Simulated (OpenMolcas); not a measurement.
**Ir⁶⁺ among point charges: CASSCF and CASPT2 levels and susceptibility**

Aim: the splitting of the states of Ir⁶⁺ in the field of 4 point charges, its lowest levels with spin-orbit coupling and its magnetic susceptibility.

Program: OpenMolcas 26.06. Level of theory: state-averaged CASSCF and CASPT2, spin-orbit coupling by RASSI with atomic mean-field integrals. These are calculated values, not measurements, unless marked.

### 1 Starting point

* Species: Ir⁶⁺ (iridium, Z = 77, 71 electrons)
* Basis: ANO-RCC-VDZP [7s6p4d2f], 59 functions
* Scalar Hamiltonian: DKH2, point nucleus
* Inactive shells: 1s 2s 2p 3s 3p 3d 4s 4p 4d 4f 5s 5p
* Active space: 3 electrons in 5 orbitals (5d)
* Some configurations of this space: 5d³
* Orbitals: optimised for each spin and parity, averaged over all roots

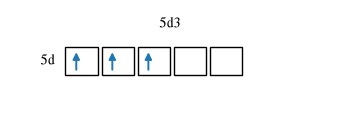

Occupation of the outer shells (arrows by Hund's rule).

The ion sits among 4 point charges of -2.5 e arranged as a tetrahedron (Td), 2.05 Å from the ion.

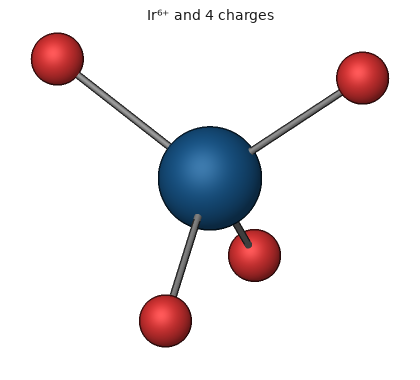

The ion and the point charges (red).

The work runs as a chain of OpenMolcas steps in one folder; each step below is one input file. Labels, J, g values, rates, χT and fits are worked out afterwards by a script from the matrices that RASSI stores.

### 2 Basis and integrals

a.inp reads:

```
&GATEWAY
Coord
1

Ir 0.0 0.0 0.0
Basis=ANO-RCC-VDZP
Group=NoSym
NoMove
AngMom=0.0 0.0 0.0
AMFI
XField
4 Angstrom 0
1.183568 1.183568 1.183568 -2.500000
1.183568 -1.183568 -1.183568 -2.500000
-1.183568 1.183568 -1.183568 -2.500000
-1.183568 -1.183568 1.183568 -2.500000
&SEWARD
```

Run with:

```
$ OMP_NUM_THREADS=1 MOLCAS_MEM=1689 MOLCAS_PROJECT=a pymolcas a.inp > a.log
```

Log:

```text
Basis set label: IR.ANO-RCC...7S6P4D2F.

      Electronic valence basis set:
      ------------------
      Associated Effective Charge  77.000000 au
      Associated Actual Charge     77.000000 au
      Nuclear Model: Point charge

      Shell  nPrim  nBasis  Cartesian Spherical Contaminant
         s      24       7        X
         p      21       6        X
         d      15       4                 X
         f      11       2                 X
                  Relativistic Douglas-Kroll-Hess integrals:
                    - DKH order of Hamiltonian: 2
                    - DKH order of Properties : 0
                  Atomic mean-field integrals
```

### 3 Reference wave functions, quartets, 10 roots

a.inp reads:

```
&RASSCF
FileOrb=start.orb
Symmetry=1
Spin=4
nActEl=3 0 0
Inactive=34
Ras2=5
CIRoot=10 10 1
SDav=10
CIMx=300
Iter=120 100
PrWF=0.3
OrbListing=Nothing
MaxOrb=0
>>> COPY $Project.JobIph JOB001
```

start.orb holds the contracted functions of the basis, ordered by shell, or the orbitals of the step before.

Log (excerpt; [...] marks lines left out):

```text
[...]
      Number of active orbitals                  5
[...]
      Spin quantum number                      1.5
[...]
      Active orbitals                            5
[...]
      Number of CSFs                            10
      Number of root(s) required                10
[...]
      Convergence after  7 iterations
[...]
      Natural orbitals and occupation numbers for root  1
      sym 1:   0.903155   0.096845   1.000000   0.096845   0.903155
      Natural orbitals and occupation numbers for root  2
      sym 1:   0.103194   0.896806   1.000000   0.103194   0.896806
      Natural orbitals and occupation numbers for root  3
      sym 1:   0.129351   0.129351   0.870649   0.870649   1.000000
::    RASSCF root number  1 Total energy: -17818.00436614
::    RASSCF root number  2 Total energy: -17818.00436614
::    RASSCF root number  3 Total energy: -17818.00436614
[...]
::    RASSCF root number  7 Total energy: -17817.97910915
::    RASSCF root number  8 Total energy: -17817.92918094
::    RASSCF root number  9 Total energy: -17817.92918094
::    RASSCF root number 10 Total energy: -17817.92918094
```

### 4 Reference wave functions, doublets, 40 roots

a.inp reads:

```
&RASSCF
FileOrb=start.orb
Symmetry=1
Spin=2
nActEl=3 0 0
Inactive=34
Ras2=5
CIRoot=40 40 1
SDav=40
CIMx=300
Iter=120 100
PrWF=0.3
OrbListing=Nothing
MaxOrb=0
>>> COPY $Project.JobIph JOB002
```

Log (excerpt; [...] marks lines left out):

```text
[...]
      Number of active orbitals                  5
[...]
      Spin quantum number                      0.5
[...]
      Active orbitals                            5
[...]
      Number of CSFs                            40
      Number of root(s) required                40
[...]
      Convergence after  7 iterations
[...]
      Natural orbitals and occupation numbers for root  1
      sym 1:   0.926422   0.110338   0.171033   0.145772   1.646435
      Natural orbitals and occupation numbers for root  2
      sym 1:   0.113729   0.174424   1.646435   0.138990   0.926422
      Natural orbitals and occupation numbers for root  3
      sym 1:   0.668458   0.320973   0.579638   0.439387   0.991545
::    RASSCF root number  1 Total energy: -17817.93435297
::    RASSCF root number  2 Total energy: -17817.93435297
::    RASSCF root number  3 Total energy: -17817.92717876
[...]
::    RASSCF root number 27 Total energy: -17817.88652901
::    RASSCF root number 28 Total energy: -17817.88652901
::    RASSCF root number 29 Total energy: -17817.83518573
::    RASSCF root number 30 Total energy: -17817.83518573
```

### 5 State interaction with spin-orbit coupling

a.inp reads:

```
&RASSI
NrOfJobIphs=2 10 40
1 2 3 4 5 6 7 8 9 10
1 2 3 4 5 6 7 8 9 10 11 12 13 14 15 16 17 18 19 20 21 22 23 24 25 26 27
28 29 30 31 32 33 34 35 36 37 38 39 40
IphNames
JOB001
JOB002
EJob
SpinOrbit
DIPRint=1.0
SOCoupling=1000.0
Subsets=2
Property=9
'ANGMOM' 1 'ANGMOM' 2 'ANGMOM' 3 'MLTPL  1' 1 'MLTPL  1' 2 'MLTPL  1' 3
'AMFI' 1 'AMFI' 2 'AMFI' 3
SOProperty=3
'ANGMOM' 1 'ANGMOM' 2 'ANGMOM' 3
```

Log (excerpt; [...] marks lines left out):

```text
SPIN-FREE ENERGIES:
  (Shifted by EMIN (a.u.) =     -17818.0043661422)
 SF State       Relative EMIN(au)   Rel lowest level(eV)    D:o, cm**(-1)      L_eff
     1             0.0000000000        0.0000000000              0.0000         3.0
     2             0.0000000000        0.0000000000              0.0000         3.0
     3             0.0000000000        0.0000000000              0.0000         3.0
     4             0.0114836003        0.3124846829           2520.3589         3.0
     5             0.0114836003        0.3124846829           2520.3589         3.0
     6             0.0114836003        0.3124846829           2520.3589         3.0
     7             0.0252569889        0.6872776790           5543.2683         3.0
    11             0.0700131742        1.9051555243          15366.1156         4.0
    12             0.0700131742        1.9051555243          15366.1156         4.0
    10             0.0751852062        2.0458936863          16501.2454         1.0
[...]
Eigenvalues of complex Hamiltonian:
   -----------------------------------
  (Shifted by EMIN (a.u.) =     -17818.0043661422)
 SO State       Relative EMIN(au)   Rel lowest level(eV)    D:o, cm**(-1)     J-value
     1            -0.0674676801        0.0000000001              0.0000         1.1
     2            -0.0674676801        0.0000000000              0.0000         1.3
     3            -0.0674676801        0.0000000000              0.0000         1.3
     4            -0.0674676801        0.0000000001              0.0000         1.1
     5            -0.0348286903        0.8881521585           7163.4303         2.0
     6            -0.0348286903        0.8881521585           7163.4303         2.0
     7            -0.0290327006        1.0458690724           8435.5030         1.6
     8            -0.0290327006        1.0458690724           8435.5030         2.3
     9            -0.0290327006        1.0458690724           8435.5030         1.6
    10            -0.0290327006        1.0458690724           8435.5030         2.3
    11            -0.0026811060        1.7629324920          14219.0095         2.9
[...]
```

Time for these steps: 13 s (1 thread of Arm Neoverse V1, shared host).

Spin-free states, with their symmetry labels:

| state | degeneracy | E (cm-1) | free-ion L (%) |
| --- | --- | --- | --- |
| 4T1 | 3 | 0 | F (99) |
| 4T2 | 3 | 2520 | F (100) |
| 4A2 | 1 | 5543 | F (100) |
| 2E | 2 | 15366 | G (71) |
| 4T1 | 3 | 16501 | P (99) |
| 2T2 | 3 | 16941 | G (94) |
| 2T1 | 3 | 17145 | G (83) |
| 2A1 | 1 | 18498 | G (100) |
| 2T1 | 3 | 21386 | P (66) |
| 2T2 | 3 | 22530 | H (80) |
| 2T1 | 3 | 22558 | H (88) |
| 2E | 2 | 23575 | H (81) |
| 2T1 | 3 | 25045 | H (63) |
| 2E | 2 | 25594 | D (86) |
| 2T2 | 3 | 25862 | D (80) |
| 2T2 | 3 | 37131 | F (99) |
| 2T1 | 3 | 37139 | F (98) |
| 2A2 | 1 | 37708 | F (100) |
| 2T2 | 3 | 58084 | D (99) |
| 2E | 2 | 58328 | D (100) |

With spin-orbit coupling:

```tsv
E (cm-1)	Degeneracy	Label	2S+1	g
0.0	4	Γ8	4	
7163	2	Γ7	4	1.96 1.96 1.96
8436	4	Γ8	4	
14219	4	Γ8	4	
14245	2	Γ7	4	3.74 3.74 3.74
14563	2	Γ6	4	2.14 2.14 2.14
17562	2	Γ6	4	3.83 3.83 3.83
17619	4	Γ8	4	
19427	4	Γ8	4	
19914	4	Γ8	4	
22095	2	Γ6	4	2.14 2.14 2.14
28323	4	Γ8	2	
28499	2	Γ7	2	2.83 2.83 2.83
29032	2	Γ6	2	0.08 0.08 0.08
29860	4	Γ8	2	
30448	2	Γ6	2	1.79 1.79 1.79
31416	4	Γ8	2	
31622	2	Γ7	4	2.58 2.58 2.58
31699	4	Γ8	4	
36320	4	Γ8	2	
37890	2	Γ6	2	1.23 1.23 1.23
39555	4	Γ8	2	
39751	2	Γ6	2	3.86 3.86 3.86
40472	2	Γ7	2	3.85 3.85 3.85
```

Principal g values are given for doublets only; a zero marks a field direction without first-order Zeeman splitting.

Powder χT (cm³ K/mol): 0.10 at 2 K, 0.10 at 5 K, 0.10 at 10 K, 0.10 at 20 K, 0.11 at 50 K, 0.11 at 100 K, 0.11 at 150 K, 0.11 at 200 K, 0.12 at 250 K, 0.12 at 300 K.

A ligand-field fit to the states below 45000 cm-1 gives 10Dq = -3055 cm-1, B = 963 cm-1 and C = 4044 cm-1 (C/B = 4.20), with a deviation of 23 cm-1.

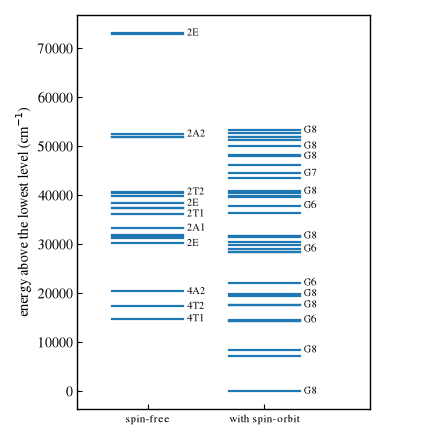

The states in the field without (left) and with (right) spin-orbit coupling.

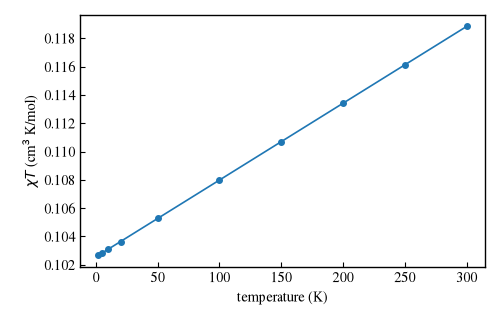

χT against temperature.

Orbitals of the lowest block (energies include the constant potential of the surroundings):

| shell | space | energy (hartree) | mean occupation | ⟨r²⟩ (bohr²) |
| --- | --- | --- | --- | --- |
| 1s | inactive | -2806.7345 | 2.000 | 0.000388 |
| 2s | inactive | -497.1905 | 2.000 | 0.00633 |
| 2p | inactive | -434.0586 | 6.000 | 0.00529 |
| 3s | inactive | -119.0826 | 2.000 | 0.0413 |
| 3p | inactive | -100.1780 | 6.000 | 0.0421 |
| 3d | inactive | -78.3588 | 10.000 | 0.0352 |
| 4s | inactive | -27.0474 | 2.000 | 0.203 |
| 4p | inactive | -20.7005 | 6.000 | 0.229 |
| 4d | inactive | -12.5472 | 10.000 | 0.264 |
| 4f | inactive | -3.4846 | 14.000 | 0.337 |
| 5s | inactive | -4.5901 | 2.000 | 1.08 |
| 5p | inactive | -2.7535 | 6.000 | 1.35 |
| 5d | RAS2 |  | 3.000 | 2.21 |

### 6 CASPT2: IPEA 0.25, imaginary shift 0.1 (closed shells correlated: 4f 5s 5p)

a.inp reads:

```
>>> COPY JOB001 $Project.JobIph
&CASPT2
Multistate=10 1 2 3 4 5 6 7 8 9 10
NoMult
Frozen=23
IPEA=0.25
Imaginary=0.1
MaxIter=60
WThr=0.0 0.3 0.05
PrWF=0.5
NoMix
>>> COPY JOB002 $Project.JobIph
&CASPT2
Multistate=40 1 2 3 4 5 6 7 8 9 10 11 12 13 14 15 16 17 18 19 20 21 22
23 24 25 26 27 28 29 30 31 32 33 34 35 36 37 38 39 40
NoMult
Frozen=23
IPEA=0.25
Imaginary=0.1
MaxIter=60
WThr=0.0 0.3 0.05
PrWF=0.5
NoMix
```

Log:

```text
Orbital specifications:
      -----------------------

      Symmetry species                           1
                                                 a
      Frozen orbitals                           23
      Inactive orbitals                         11
      Active orbitals                            5
      Secondary orbitals                        20
      Deleted orbitals                           0
      Number of basis functions                 59
Type of calculation                        SS-CASPT2
      Fock operator                              state-specific
      IPEA shift                                 0.25
      Real shift                                 0.00
      Imaginary shift                            0.10
      The input orbitals will be transformed to quasi-canonical
Reference energy:      -17818.0043661422
      E2 (Non-variational):      -0.1908698017
      Shift correction:          -0.0000576067
      E2 (Variational):          -0.1909274084
      Total energy:          -17818.1952935506
      Residual norm:              0.0000002666
      Reference weight:           0.96924
      Contributions to the CASPT2 correlation energy
      Active & Virtual Only:         -0.0090325474
      One Inactive Excited:          -0.0716069617
      Two Inactive Excited:          -0.1102302927
Reference energy:      -17818.0043661422
      E2 (Non-variational):      -0.1909169869
      Shift correction:          -0.0000576751
      E2 (Variational):          -0.1909746620
      Total energy:          -17818.1953408042
      Residual norm:              0.0000002703
      Reference weight:           0.96922
      Contributions to the CASPT2 correlation energy
      Active & Virtual Only:         -0.0090469387
      One Inactive Excited:          -0.0716268470
      Two Inactive Excited:          -0.1102432012
::    CASPT2 Root  1     Total energy: -17818.19529355
::    CASPT2 Root  2     Total energy: -17818.19534080
::    CASPT2 Root  3     Total energy: -17818.19554917
::    CASPT2 Root  4     Total energy: -17818.18362671
::    CASPT2 Root  5     Total energy: -17818.18442654
::    CASPT2 Root  6     Total energy: -17818.18462425
::    CASPT2 Root  7     Total energy: -17818.16892940
::    CASPT2 Root  8     Total energy: -17818.12768708
::    CASPT2 Root  9     Total energy: -17818.12789286
::    CASPT2 Root 10     Total energy: -17818.12788123
Orbital specifications:
      -----------------------

      Symmetry species                           1
                                                 a
      Frozen orbitals                           23
      Inactive orbitals                         11
      Active orbitals                            5
      Secondary orbitals                        20
      Deleted orbitals                           0
      Number of basis functions                 59
Type of calculation                        SS-CASPT2
      Fock operator                              state-specific
      IPEA shift                                 0.25
      Real shift                                 0.00
      Imaginary shift                            0.10
      The input orbitals will be transformed to quasi-canonical
Reference energy:      -17817.9343529680
      E2 (Non-variational):      -0.1944078060
      Shift correction:          -0.0000635989
      E2 (Variational):          -0.1944714048
      Total energy:          -17818.1288243729
      Residual norm:              0.0000001863
      Reference weight:           0.96835
      Contributions to the CASPT2 correlation energy
      Active & Virtual Only:         -0.0109379637
      One Inactive Excited:          -0.0718469647
      Two Inactive Excited:          -0.1116228776
Reference energy:      -17817.9343529680
      E2 (Non-variational):      -0.1943812355
      Shift correction:          -0.0000626425
      E2 (Variational):          -0.1944438780
      Total energy:          -17818.1287968460
      Residual norm:              0.0000001788
      Reference weight:           0.96841
      Contributions to the CASPT2 correlation energy
      Active & Virtual Only:         -0.0109129396
      One Inactive Excited:          -0.0718455613
      Two Inactive Excited:          -0.1116227346
::    CASPT2 Root  1     Total energy: -17818.12882437
::    CASPT2 Root  2     Total energy: -17818.12879685
::    CASPT2 Root  3     Total energy: -17818.12420563
::    CASPT2 Root  4     Total energy: -17818.12419641
::    CASPT2 Root  5     Total energy: -17818.12432335
::    CASPT2 Root  6     Total energy: -17818.12240461
::    CASPT2 Root  7     Total energy: -17818.12244556
::    CASPT2 Root  8     Total energy: -17818.12244862
::    CASPT2 Root  9     Total energy: -17818.11733052
::    CASPT2 Root 10     Total energy: -17818.10733736
::    CASPT2 Root 11     Total energy: -17818.10739384
::    CASPT2 Root 12     Total energy: -17818.10726319
::    CASPT2 Root 13     Total energy: -17818.09795294
::    CASPT2 Root 14     Total energy: -17818.09800507
::    CASPT2 Root 15     Total energy: -17818.09797131
::    CASPT2 Root 16     Total energy: -17818.09667898
::    CASPT2 Root 17     Total energy: -17818.09650812
::    CASPT2 Root 18     Total energy: -17818.09669093
::    CASPT2 Root 19     Total energy: -17818.09190558
::    CASPT2 Root 20     Total energy: -17818.09204954
::    CASPT2 Root 21     Total energy: -17818.08647199
::    CASPT2 Root 22     Total energy: -17818.08633762
::    CASPT2 Root 23     Total energy: -17818.08648031
::    CASPT2 Root 24     Total energy: -17818.08992132
::    CASPT2 Root 25     Total energy: -17818.08979475
::    CASPT2 Root 26     Total energy: -17818.08795276
::    CASPT2 Root 27     Total energy: -17818.08792634
::    CASPT2 Root 28     Total energy: -17818.08796351
::    CASPT2 Root 29     Total energy: -17818.03974457
::    CASPT2 Root 30     Total energy: -17818.03970005
```

This run: 11 s of run time, 1 thread of Arm Neoverse V1, shared host.

SS-CASPT2: lowest energy less the reference's lowest, -0.1910 hartree; reference weights 0.964 to 0.970.

States without spin-orbit coupling:

| state | degeneracy | E (cm-1) | free-ion L (%) |
| --- | --- | --- | --- |
| 4T1 | 3 | 0 | F (99) |
| 4T2 | 3 | 2451 | F (100) |
| 4A2 | 1 | 5808 | F (100) |
| 2E | 2 | 14613 | G (71) |
| 4T1 | 3 | 14831 | P (99) |
| 2T2 | 3 | 15616 | G (94) |
| 2T1 | 3 | 16013 | G (83) |
| 2A1 | 1 | 17133 | G (100) |
| 2T1 | 3 | 19328 | P (66) |
| 2T2 | 3 | 21381 | H (80) |
| 2T1 | 3 | 21677 | H (88) |
| 2E | 2 | 22697 | H (81) |
| 2E | 2 | 23163 | D (86) |
| 2T2 | 3 | 23582 | D (80) |
| 2T1 | 3 | 23915 | H (63) |
| 2T2 | 3 | 34169 | F (99) |
| 2T1 | 3 | 34197 | F (98) |
| 2A2 | 1 | 34703 | F (100) |
| 2T2 | 3 | 53422 | D (99) |
| 2E | 2 | 53705 | D (100) |

With spin-orbit coupling:

| E (cm-1) | Degeneracy | Label | 2S+1 | g |
| --- | --- | --- | --- | --- |
| 0 | 4 | Γ8 | 4 |  |
| 7410 | 2 | Γ7 | 4 | 1.96 1.96 1.96 |
| 8690 | 4 | Γ8 | 4 |  |
| 14310 | 2 | Γ7 | 4 | 3.70 3.70 3.70 |
| 14390 | 4 | Γ8 | 4 |  |
| 14670 | 2 | Γ6 | 4 | 2.13 2.13 2.13 |
| 17170 | 4 | Γ8 | 4 |  |
| 17400 | 2 | Γ6 | 4 | 3.80 3.80 3.80 |
| 18830 | 4 | Γ8 | 4 |  |
| 19410 | 4 | Γ8 | 2 |  |
| 20720 | 2 | Γ6 | 4 | 2.13 2.13 2.13 |
| 27710 | 2 | Γ7 | 2 | 2.87 2.87 2.87 |
| 28000 | 4 | Γ8 | 2 |  |
| 28460 | 2 | Γ6 | 2 | 0.61 0.61 0.61 |
| 29420 | 4 | Γ8 | 2 |  |
| 29670 | 2 | Γ6 | 2 | 2.32 2.32 2.32 |
| 30220 | 2 | Γ7 | 4 | 2.57 2.57 2.57 |
| 30260 | 4 | Γ8 | 4 |  |
| 31100 | 4 | Γ8 | 2 |  |
| 34870 | 4 | Γ8 | 2 |  |
| 36550 | 2 | Γ6 | 2 | 1.26 1.26 1.26 |
| 38870 | 4 | Γ8 | 2 |  |
| 39210 | 2 | Γ6 | 2 | 3.83 3.83 3.83 |
| 39610 | 2 | Γ7 | 2 | 3.90 3.90 3.90 |

Powder χT (cm³ K/mol): 0.11 at 2 K, 0.11 at 5 K, 0.11 at 10 K, 0.11 at 20 K, 0.11 at 50 K, 0.11 at 100 K, 0.12 at 150 K, 0.12 at 200 K, 0.12 at 250 K, 0.12 at 300 K.

A ligand-field fit to the states below 45000 cm-1 gives 10Dq = -2962 cm-1, B = 867 cm-1 and C = 3831 cm-1 (C/B = 4.42), with a deviation of 334 cm-1.

### 7 The methods side by side

A. CASSCF
B. SS-CASPT2, IPEA 0.25, imaginary shift 0.1 (closed shells correlated: 4f 5s 5p)

| method | ground state | first state of that spin (cm-1) | first gap with spin-orbit (cm-1) | χT at 300 K |
| --- | --- | --- | --- | --- |
| A | 4T1 | 4T2 2520 | 7163.4 | 0.12 |
| B | 4T1 | 4T2 2451 | 7413.5 | 0.12 |

### 8 Results

```
                                            quantity                                                                           value
                                              method  SS-CASPT2, IPEA 0.25, imaginary shift 0.1 (closed shells correlated: 4f 5s 5p)
                              spin-free ground state                                                 4T1, 3-fold in its orbital part
first state of the same spin within the active space                                                                4T2 at 2450 cm⁻¹
                                        lowest level                                                                       4-fold Γ8
                                          next level                                                                     7413.5 cm⁻¹
                                         χT at 300 K                                                                  0.12 cm³ K/mol
                           effective moment at 300 K                                                                         0.99 μB
```

Cost by method:

| method | time of its own steps | time with the reference |
| --- | --- | --- |
| A. CASSCF | 13 s | 13 s |
| B. SS-CASPT2, IPEA 0.25, imaginary shift 0.1, +4f 5s 5p | 11 s | 25 s |

Times are of one thread on a shared host.

The spin-free ground state (4T1) comes to 99 % from free-ion F terms and keeps the highest spin of the shell. χT at 300 K is 0.12, against 1.88 cm³ K/mol for the spin alone, so spin-orbit coupling lowers it. A ligand-field fit to the states below 45000 cm-1 gives 10Dq = -2962 cm-1, B = 867 cm-1 and C = 3831 cm-1 (C/B = 4.42), with a deviation of 334 cm-1. CASPT2 does not keep the components of a term degenerate, and the means are used. The field of point charges can differ much from that of real complexes. Point charges carry no covalency, so the field is a model and not that of real ligands.
